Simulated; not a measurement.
# Run report: C$_{3}$H$_{8}$SSi, molecular dynamics

The run: molecular dynamics of C$_{3}$H$_{8}$SSi, SMILES CC[SiH2]C=S. Method and program: RKS revPBE/6-31G*.

The geometry comes from this level: PBE0-D4/def2-TZVP. Figures and captions count atoms from 1; the log counts them from 0 in places.

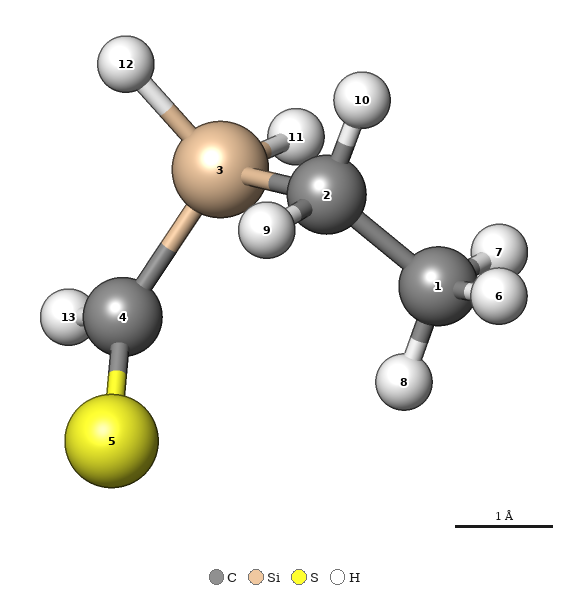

The starting structure (ball-and-stick view, seen at a tilt; atoms are numbered from 1 in the order of the input).

### Summary

| quantity | value |
| --- | --- |
| outcome | finished |
| mean temperature over the second half | 451 K |
| trajectory | 30 steps, 15 fs |
| ensemble | nvt_nose_hoover |
| temperature in the input | 1000 K |
| time step | 0.5 fs |
| potential energy (last step) | −21947.7238 eV |
| SCF solution under orbital rotations (last step) | stable |
| largest force (length of the vector) (last step) | 3.131 eV/Å |
| dipole moment (last step) | 1.74 D |
| hardware | 4 threads of Arm Neoverse V1, 23 GiB of memory available, shared host |
| wall time | 40 s (CPU time 2.5 min) |
| peak memory | 0.61 GiB |

### Notes

So short a trajectory is not equilibrated. The temperature stays far from the 1000 K of the thermostat over the second half: the run isn't equilibrated.

### Input file
```yaml
crystal:
  periodic: [false, false, false]
  atoms:
    - {symbol: C, position_ang: [-0.938592, 0.080032, 1.455569]}
    - {symbol: C, position_ang: [0.463555, 0.351993, 0.917290]}
    - {symbol: Si, position_ang: [0.865163, -0.571176, -0.654045]}
    - {symbol: C, position_ang: [-0.104665, 0.085297, -2.133201]}
    - {symbol: S, position_ang: [-0.970793, 1.445366, -2.117440]}
    - {symbol: H, position_ang: [-1.117365, 0.623733, 2.386350]}
    - {symbol: H, position_ang: [-1.089719, -0.982921, 1.660617]}
    - {symbol: H, position_ang: [-1.702638, 0.392981, 0.741071]}
    - {symbol: H, position_ang: [0.596093, 1.420601, 0.718670]}
    - {symbol: H, position_ang: [1.221550, 0.080260, 1.660307]}
    - {symbol: H, position_ang: [0.550154, -2.024162, -0.532857]}
    - {symbol: H, position_ang: [2.305656, -0.450177, -1.021211]}
    - {symbol: H, position_ang: [-0.057999, -0.486427, -3.066120]}
basis:
  gaussian: {orbitals: "6-31G*"}
hamiltonian: {xc: {name: revPBE}}
md: {timestep: 0.5 fs, n_steps: 30, ensemble: nvt_nose_hoover, temperature: 1000, initial_velocities: maxwell_boltzmann, seed: 128}
```

Command:
```bash
dft run in.yaml --threads 4 --pin off --events-out ev --progress --plain --max-ram 10444MiB
```

### The program's output
```
Functional definition: revPBE
  name "revPBE"
  cite "Zhang & Yang, Phys. Rev. Lett. 80, 890 (1998) doi:10.1103/PhysRevLett.80.890"
  cite "Perdew, Burke & Ernzerhof, Phys. Rev. Lett. 77, 3865 (1996) doi:10.1103/PhysRevLett.77.3865"
  parameter kappa = 1.245
  parameter beta = 0.06672455060314922
  exchange = pbe_x(kappa = kappa, mu = beta*pi^2/3)
  correlation = pbe_c(beta = beta)
1269 factors; their error is unknown
mean field evaluation 1: about -21937.4565 eV, gradient 6.6e1 eV
mean field evaluation 2: about -21913.3348 eV, gradient 1.1e2 eV
mean field evaluation 4: about -21947.8111 eV, gradient 1.3e1 eV
mean field evaluation 8: about -21948.3231 eV, gradient 1.5e-1 eV
mean field evaluation 16: about -21948.2264 eV, gradient 2.9e-4 eV
mean field -21948.22636166 eV, -806.5824417487 hartree, gradient 4.7e-5 eV, S^2 0.000000; 0 other end points of the search recorded, 0 dependent functions left out
the calculation of the forces begins
reference -21948.22640254 eV, -806.5824432510 hartree; 28, 28 occupied and 71, 71 virtual orbitals, 1269 factors
md step     0: t =     0.00 fs  T =  1000.0 K  F+E_penalty+E_count = -21948.22636166 eV  E_kin = 1.421860 eV  conserved = -21946.80450167 eV  (29 SCF iters)
these checks for a lower state are left out or cut short: starts, cluster_reference, orbital_swaps, neighbouring_geometries, increment
1269 factors; their error is unknown
mean field -21948.19820051 eV, -806.5814068456 hartree, gradient 9.9e-6 eV, S^2 0.000000; 0 other end points of the search recorded, 0 dependent functions left out
the calculation of the forces begins
reference -21948.19824133 eV, -806.5814083457 hartree; 28, 28 occupied and 71, 71 virtual orbitals, 1269 factors
md step     1: t =     0.50 fs  T =   980.6 K  F+E_penalty+E_count = -21948.19820051 eV  E_kin = 1.394332 eV  conserved = -21946.80386866 eV  (32 SCF iters)
[... from here on the SCF iterations and repeated set-up lines of each step are left out, up to the last step ...]
md step     2: t =     1.00 fs  T =   927.2 K  F+E_penalty+E_count = -21948.12068067 eV  E_kin = 1.318398 eV  conserved = -21946.80228493 eV  (30 SCF iters)
md step     3: t =     1.50 fs  T =   857.0 K  F+E_penalty+E_count = -21948.01884699 eV  E_kin = 1.218521 eV  conserved = -21946.80033400 eV  (32 SCF iters)
md step     4: t =     2.00 fs  T =   790.5 K  F+E_penalty+E_count = -21947.92286902 eV  E_kin = 1.123962 eV  conserved = -21946.79892976 eV  (32 SCF iters)
md step     5: t =     2.50 fs  T =   742.5 K  F+E_penalty+E_count = -21947.85436940 eV  E_kin = 1.055673 eV  conserved = -21946.79874295 eV  (32 SCF iters)
md step     6: t =     3.00 fs  T =   715.2 K  F+E_penalty+E_count = -21947.81652077 eV  E_kin = 1.016903 eV  conserved = -21946.79970136 eV  (32 SCF iters)
md step     7: t =     3.50 fs  T =   699.1 K  F+E_penalty+E_count = -21947.79496987 eV  E_kin = 0.994022 eV  conserved = -21946.80108120 eV  (33 SCF iters)
md step     8: t =     4.00 fs  T =   679.7 K  F+E_penalty+E_count = -21947.76836438 eV  E_kin = 0.966475 eV  conserved = -21946.80208584 eV  (33 SCF iters)
md step     9: t =     4.50 fs  T =   645.8 K  F+E_penalty+E_count = -21947.72031624 eV  E_kin = 0.918259 eV  conserved = -21946.80232915 eV  (33 SCF iters)
md step    10: t =     5.00 fs  T =   593.7 K  F+E_penalty+E_count = -21947.64567605 eV  E_kin = 0.844150 eV  conserved = -21946.80188523 eV  (33 SCF iters)
md step    11: t =     5.50 fs  T =   527.0 K  F+E_penalty+E_count = -21947.54997737 eV  E_kin = 0.749372 eV  conserved = -21946.80105886 eV  (33 SCF iters)
md step    12: t =     6.00 fs  T =   454.0 K  F+E_penalty+E_count = -21947.44515213 eV  E_kin = 0.645555 eV  conserved = -21946.80014982 eV  (33 SCF iters)
md step    13: t =     6.50 fs  T =   384.2 K  F+E_penalty+E_count = -21947.34498718 eV  E_kin = 0.546296 eV  conserved = -21946.79934497 eV  (33 SCF iters)
md step    14: t =     7.00 fs  T =   326.4 K  F+E_penalty+E_count = -21947.26208908 eV  E_kin = 0.464123 eV  conserved = -21946.79872056 eV  (33 SCF iters)
md step    15: t =     7.50 fs  T =   287.7 K  F+E_penalty+E_count = -21947.20645372 eV  E_kin = 0.409010 eV  conserved = -21946.79830056 eV  (33 SCF iters)
md step    16: t =     8.00 fs  T =   272.7 K  F+E_penalty+E_count = -21947.18484730 eV  E_kin = 0.387690 eV  conserved = -21946.79812144 eV  (33 SCF iters)
md step    17: t =     8.50 fs  T =   283.4 K  F+E_penalty+E_count = -21947.20008563 eV  E_kin = 0.402909 eV  conserved = -21946.79826220 eV  (44 SCF iters)
md step    18: t =     9.00 fs  T =   318.0 K  F+E_penalty+E_count = -21947.24979857 eV  E_kin = 0.452214 eV  conserved = -21946.79881629 eV  (33 SCF iters)
md step    19: t =     9.50 fs  T =   370.5 K  F+E_penalty+E_count = -21947.32514125 eV  E_kin = 0.526751 eV  conserved = -21946.79980607 eV  (33 SCF iters)
md step    20: t =    10.00 fs  T =   429.9 K  F+E_penalty+E_count = -21947.41069882 eV  E_kin = 0.611253 eV  conserved = -21946.80109399 eV  (33 SCF iters)
md step    21: t =    10.50 fs  T =   482.8 K  F+E_penalty+E_count = -21947.48687799 eV  E_kin = 0.686465 eV  conserved = -21946.80234518 eV  (33 SCF iters)
md step    22: t =    11.00 fs  T =   516.5 K  F+E_penalty+E_count = -21947.53523417 eV  E_kin = 0.734407 eV  conserved = -21946.80308861 eV  (33 SCF iters)
md step    23: t =    11.50 fs  T =   524.2 K  F+E_penalty+E_count = -21947.54568021 eV  E_kin = 0.745410 eV  conserved = -21946.80289199 eV  (33 SCF iters)
md step    24: t =    12.00 fs  T =   509.3 K  F+E_penalty+E_count = -21947.52277425 eV  E_kin = 0.724131 eV  conserved = -21946.80164057 eV  (33 SCF iters)
md step    25: t =    12.50 fs  T =   485.6 K  F+E_penalty+E_count = -21947.48690749 eV  E_kin = 0.690498 eV  conserved = -21946.79978679 eV  (33 SCF iters)
md step    26: t =    13.00 fs  T =   473.0 K  F+E_penalty+E_count = -21947.46700176 eV  E_kin = 0.672483 eV  conserved = -21946.79827944 eV  (33 SCF iters)
md step    27: t =    13.50 fs  T =   486.9 K  F+E_penalty+E_count = -21947.48618685 eV  E_kin = 0.692338 eV  conserved = -21946.79801083 eV  (33 SCF iters)
md step    28: t =    14.00 fs  T =   530.4 K  F+E_penalty+E_count = -21947.54867033 eV  E_kin = 0.754135 eV  conserved = -21946.79914250 eV  (33 SCF iters)
md step    29: t =    14.50 fs  T =   591.8 K  F+E_penalty+E_count = -21947.63734374 eV  E_kin = 0.841474 eV  conserved = -21946.80098709 eV  (33 SCF iters)
these checks for a lower state are left out or cut short: starts, cluster_reference, orbital_swaps, neighbouring_geometries, increment
1269 factors; their error is unknown
mean field -21947.72376791 eV, -806.5639717693 hartree, gradient 1.3e-5 eV, S^2 0.000000; 0 other end points of the search recorded, 0 dependent functions left out
the calculation of the forces begins
reference -21947.72380985 eV, -806.5639733103 hartree; 28, 28 occupied and 71, 71 virtual orbitals, 1269 factors
1269 factors; their error is unknown
mean field evaluation 256: about -21947.8241 eV, gradient 3.3e-1 eV
mean field -21947.72376791 eV, -806.5639717693 hartree, gradient 3.2e-5 eV, S^2 0.000000; 2 other end points of the search recorded, 0 dependent functions left out
the calculation of the forces begins
reference -21947.72380985 eV, -806.5639733103 hartree; 28, 28 occupied and 71, 71 virtual orbitals, 1269 factors
md step    30: t =    15.00 fs  T =   651.9 K  F+E_penalty+E_count = -21947.72376791 eV  E_kin = 0.926890 eV  conserved = -21946.80257873 eV  (44 SCF iters)
```

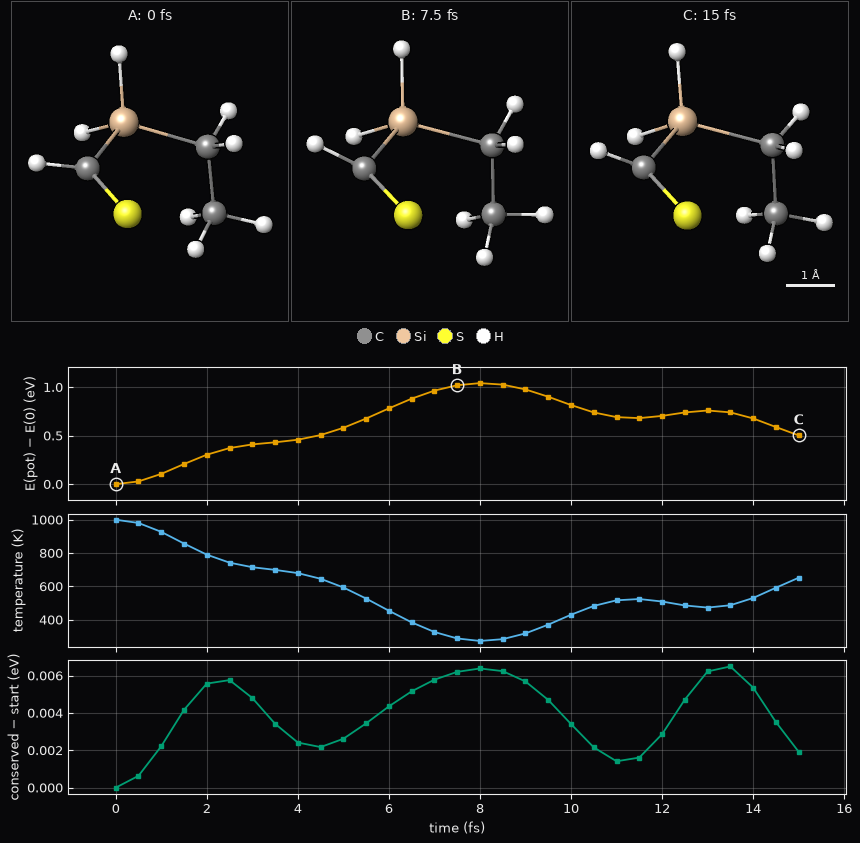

Frames of the molecular dynamics (ball-and-stick, seen at a tilt) above the curves, on which the letters mark them. The trajectory kept here has 31 frames over 15 fs. The temperature starts at 1000 K, ranges from 273 to 1000 K and averages 451 K over the second half. The potential energy ends 0.503 eV above its first value. The conserved quantity stays within 0.0065 eV. After an unweighted best fit of the last frame on the first, the root-mean-square displacement is 0.20 Å, and H6 has moved furthest (0.32 Å).

```
Total energy: -21947.72380985 eV, -806.5639733103 hartree
Atom 0 at    -0.949681     0.026216     1.555289 Å, force     0.131795     1.997089     0.033874 eV/Å
Atom 1 at     0.504063     0.436582     0.969943 Å, force    -1.587637    -2.178434     0.594593 eV/Å
Atom 2 at     0.881428    -0.621990    -0.644360 Å, force    -0.827974     0.411109     0.398534 eV/Å
Atom 3 at    -0.090623     0.033039    -2.202500 Å, force    -0.115045     2.926260     1.106776 eV/Å
Atom 4 at    -1.002969     1.498583    -2.169674 Å, force     0.937527    -2.089170    -0.123299 eV/Å
Atom 5 at    -1.086846     0.340365     2.638170 Å, force     0.273373     0.172831    -0.880208 eV/Å
Atom 6 at    -1.059011    -1.041931     1.607318 Å, force    -0.334416    -0.963512    -0.387355 eV/Å
Atom 7 at    -1.773833     0.543963     0.941795 Å, force     0.889967    -0.943055     0.686925 eV/Å
Atom 8 at     0.451290     1.466305     0.694022 Å, force     0.187891     1.229947    -0.328448 eV/Å
Atom 9 at     1.216357     0.306750     1.813475 Å, force     0.218411    -0.058835    -0.582996 eV/Å
Atom 10 at     0.461394    -2.063443    -0.680284 Å, force    -0.052401    -0.121809     0.442748 eV/Å
Atom 11 at     2.340642    -0.674767    -0.883780 Å, force     0.454746     0.141620    -0.364229 eV/Å
Atom 12 at     0.208058    -0.324171    -3.182274 Å, force    -0.176238    -0.524041    -0.596914 eV/Å
Dipole moment:     0.234921    -0.208675     0.181170 e Å
```

### Trajectory as extended XYZ (Å, eV, eV/Å), 8 of the 31 frames kept, from step=0 to step=30
```
13
Properties=species:S:1:pos:R:3:forces:R:3 step=0 time_fs=0.0 energy=-21948.22636 temperature=1000.0
C    -0.9386    0.0800    1.4556   -0.1210  -0.0333   0.0554
C     0.4636    0.3520    0.9173    0.1187   0.0687   0.0954
Si    0.8652   -0.5712   -0.6540    0.1438  -0.2161  -0.0771
C    -0.1047    0.0853   -2.1332    0.4481  -0.6983  -0.0533
S    -0.9708    1.4454   -2.1174   -0.7756   1.2024  -0.0881
H    -1.1174    0.6237    2.3864   -0.0793   0.2021   0.3541
H    -1.0897   -0.9829    1.6606   -0.0728  -0.3755   0.0949
H    -1.7026    0.3930    0.7411   -0.2861   0.1084  -0.2139
H     0.5961    1.4206    0.7187    0.0511   0.3688  -0.0388
H     1.2215    0.0803    1.6603    0.2584  -0.0700   0.2816
H     0.5502   -2.0242   -0.5329   -0.0154  -0.2912   0.0109
H     2.3057   -0.4502   -1.0212    0.2910  -0.0080  -0.0731
H    -0.0580   -0.4864   -3.0661    0.0390  -0.2579  -0.3480
13
Properties=species:S:1:pos:R:3:forces:R:3 step=4 time_fs=2.0 energy=-21947.92287 temperature=790.5
C    -0.9456    0.0611    1.4564   -0.2767   3.0989  -0.0174
C     0.4733    0.3744    0.9423   -0.3287  -2.5228  -0.7035
Si    0.8665   -0.5787   -0.6554    0.4608   0.4697   0.2672
C    -0.1092    0.0608   -2.1458    0.2849   1.1422   1.3979
S    -0.9768    1.4578   -2.1228   -0.1744  -0.0757  -0.2885
H    -1.0305    0.6319    2.4057   -0.4471  -0.2873   0.0060
H    -1.1105   -0.9457    1.6412   -0.2058  -2.5103   0.5996
H    -1.8097    0.3995    0.7964    1.0928  -0.0807   0.3347
H     0.5973    1.3803    0.7118    0.0857   2.4922  -0.4908
H     1.2822    0.1393    1.6435   -0.0676  -0.2477   0.5006
H     0.5275   -2.0078   -0.5926   -0.0687  -0.7036   0.1650
H     2.3532   -0.4789   -0.9693   -0.2272  -0.0365  -0.1195
H     0.0725   -0.4791   -3.0387   -0.1281  -0.7384  -1.6515
13
Properties=species:S:1:pos:R:3:forces:R:3 step=9 time_fs=4.5 energy=-21947.72032 temperature=645.8
C    -0.9556    0.0498    1.4581   -0.2750   1.5833   1.3214
C     0.4843    0.3926    0.9699    0.0674  -1.0857  -1.9154
Si    0.8691   -0.5873   -0.6566    0.5916   0.4768   0.6233
C    -0.1134    0.0349   -2.1565    0.6781   1.4032   0.0557
S    -0.9846    1.4730   -2.1299    0.4001  -1.2961  -0.4597
H    -0.9475    0.6251    2.4296   -0.8545  -0.7192  -0.2308
H    -1.1436   -1.0122    1.6450    0.3088  -0.2805   0.2287
H    -1.8853    0.4039    0.8811    1.6082  -0.0466   0.1551
H     0.6007    1.4431    0.6813   -0.2740   0.3825   0.0080
H     1.3506    0.2006    1.6474   -0.7836  -0.2272   0.2905
H     0.4962   -2.0228   -0.6582    0.0168  -0.4941   0.2939
H     2.3991   -0.5167   -0.9112   -0.6634  -0.0372  -0.2160
H     0.2251   -0.5004   -3.0784   -0.8206   0.3407  -0.1547
13
Properties=species:S:1:pos:R:3:forces:R:3 step=13 time_fs=6.5 energy=-21947.34499 temperature=384.2
C    -0.9644    0.0471    1.4638    0.7076  -0.6083   2.2522
C     0.4931    0.4025    0.9855    0.0254   0.4226  -2.6700
Si    0.8720   -0.5934   -0.6566    0.3456   0.0533   0.7872
C    -0.1144    0.0192   -2.1643    1.0980   1.5545  -0.8721
S    -0.9904    1.4836   -2.1363    0.7196  -1.9562  -0.5157
H    -0.9162    0.5909    2.4405   -0.9526  -0.6147   0.0938
H    -1.1593   -1.0881    1.6596    0.6338   1.6356  -0.1799
H    -1.8805    0.4059    0.9549    0.7702   0.2734  -0.5708
H     0.5935    1.5196    0.6550   -0.4036  -1.5085   0.5469
H     1.3747    0.2397    1.6639   -1.0337  -0.1967   0.1514
H     0.4717   -2.0563   -0.6984    0.1665   0.0440   0.3835
H     2.4093   -0.5484   -0.8738   -0.6771  -0.0125  -0.3140
H     0.3144   -0.5079   -3.1239   -1.3997   0.9135   0.9076
13
Properties=species:S:1:pos:R:3:forces:R:3 step=17 time_fs=8.5 energy=-21947.20009 temperature=283.4
C    -0.9707    0.0426    1.4765    2.1830  -1.5870   2.4189
C     0.5019    0.4135    0.9927   -0.6726   0.5887  -2.7890
Si    0.8754   -0.5995   -0.6556   -0.1457  -0.3021   0.8616
C    -0.1120    0.0087   -2.1746    1.0945   2.0647  -0.7642
S    -0.9953    1.4919   -2.1432    0.9311  -2.3627  -0.5127
H    -0.9205    0.5341    2.4558   -0.7999  -0.2206   0.6422
H    -1.1519   -1.1065    1.6680    0.5694   1.8461  -0.3665
H    -1.8480    0.4189    1.0067   -0.5194   0.6873  -1.3103
H     0.5715    1.5433    0.6483   -0.3097  -1.8019   0.6317
H     1.3609    0.2710    1.6869   -0.7474  -0.2354   0.2071
H     0.4534   -2.0884   -0.7239    0.2776   0.4779   0.4587
H     2.3944   -0.5807   -0.8485   -0.3774   0.0190  -0.4105
H     0.3517   -0.4824   -3.1378   -1.4836   0.8261   0.9330
13
Properties=species:S:1:pos:R:3:forces:R:3 step=21 time_fs=10.5 energy=-21947.48688 temperature=482.8
C    -0.9705    0.0337    1.4968    2.1756  -0.2020   1.5101
C     0.5084    0.4261    0.9911   -1.5456  -0.6022  -2.1429
Si    0.8786   -0.6060   -0.6533   -0.7383  -0.4011   0.8537
C    -0.1062    0.0049   -2.1872    0.5318   2.8710   0.4468
S    -0.9990    1.4973   -2.1508    1.0474  -2.5384  -0.4595
H    -0.9552    0.4687    2.4943   -0.5240   0.1250   0.7461
H    -1.1236   -1.0593    1.6629    0.1992   0.3487  -0.3531
H    -1.8303    0.4559    1.0117   -0.3210   0.4004  -1.0183
H     0.5379    1.5025    0.6644   -0.1291  -0.5503   0.2376
H     1.3194    0.2933    1.7180   -0.1770  -0.2914   0.3096
H     0.4455   -2.1031   -0.7320    0.2922   0.6214   0.5021
H     2.3658   -0.6123   -0.8387    0.1338   0.0478  -0.4826
H     0.3341   -0.4270   -3.1192   -0.9451   0.1711  -0.1495
13
Properties=species:S:1:pos:R:3:forces:R:3 step=26 time_fs=13.0 energy=-21947.46700 temperature=473.0
C    -0.9610    0.0236    1.5285    0.9366   3.5592   0.2795
C     0.5097    0.4377    0.9802   -1.8603  -3.3416  -0.2474
Si    0.8811   -0.6148   -0.6489   -1.1353  -0.1086   0.6728
C    -0.0970    0.0134   -2.1999   -0.4111   3.6938   2.4227
S    -1.0020    1.4999   -2.1610    1.0605  -2.4469  -0.3112
H    -1.0251    0.3929    2.5766   -0.1063   0.1950  -0.1782
H    -1.0804   -0.9992    1.6387   -0.3827  -2.6173  -0.2507
H    -1.8171    0.5175    0.9706    0.9056  -0.6407   0.2163
H     0.4893    1.4384    0.6923    0.0248   2.2934  -0.6134
H     1.2586    0.3059    1.7714    0.1838  -0.2158  -0.0326
H     0.4505   -2.0899   -0.7151    0.1552   0.3631   0.4986
H     2.3389   -0.6491   -0.8524    0.6007   0.0883  -0.4813
H     0.2667   -0.3537   -3.1149    0.0285  -0.8219  -1.9751
13
Properties=species:S:1:pos:R:3:forces:R:3 step=30 time_fs=15.0 energy=-21947.72377 temperature=651.9
C    -0.9497    0.0262    1.5553    0.1318   1.9971   0.0339
C     0.5041    0.4366    0.9699   -1.5876  -2.1784   0.5946
Si    0.8814   -0.6220   -0.6444   -0.8280   0.4111   0.3985
C    -0.0906    0.0330   -2.2025   -0.1150   2.9263   1.1068
S    -1.0030    1.4986   -2.1697    0.9375  -2.0892  -0.1233
H    -1.0868    0.3404    2.6382    0.2734   0.1728  -0.8802
H    -1.0590   -1.0419    1.6073   -0.3344  -0.9635  -0.3874
H    -1.7738    0.5440    0.9418    0.8900  -0.9431   0.6869
H     0.4513    1.4663    0.6940    0.1879   1.2299  -0.3284
H     1.2164    0.3068    1.8135    0.2184  -0.0588  -0.5830
H     0.4614   -2.0634   -0.6803   -0.0524  -0.1218   0.4427
H     2.3406   -0.6748   -0.8838    0.4547   0.1416  -0.3642
H     0.2081   -0.3242   -3.1823   -0.1762  -0.5240  -0.5969
```
